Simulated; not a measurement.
# LiNb₆Cl₁₉: crystal structure

LiNb₆Cl₁₉, orthorhombic, space group Pmma (No. 51), with a = 28.021 Å, b = 6.748 Å and c = 6.749 Å. This is the relaxed structure, by PBEsol.

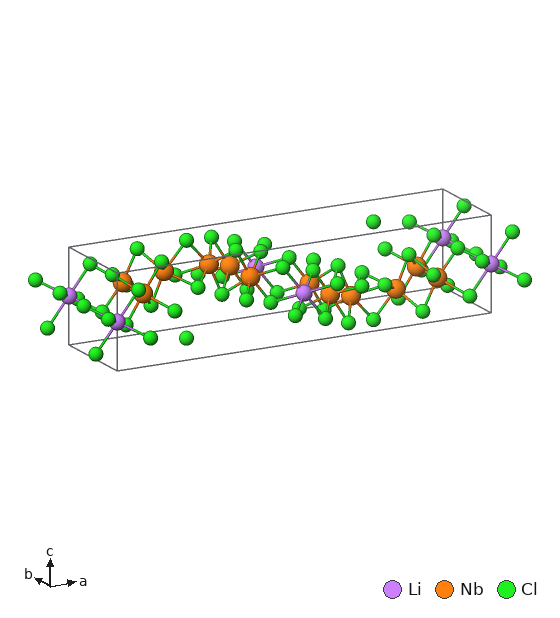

Thin lines mark the conventional cell. Atoms beyond the cell are drawn where they complete the neighbours of those inside.

**By how many Cl atoms is Li surrounded, and in which shape?** Six Cl, at the corners of a distorted octahedron, 2.49–2.55 Å away.

**How many Cl atoms surround each Nb, and how far away?** Six Cl, 2.38–2.57 Å away.

Whether LiNb₆Cl₁₉ takes this structure at room conditions isn't tested here.

The run (cell relaxation, PBEsol, LiNb6Cl19, 52 atoms, k-mesh 1×4×4, cutoff 420 eV) took 4 min on 4 threads of Intel Xeon Platinum 8375C at 2.90GHz (Ice Lake), shared host.
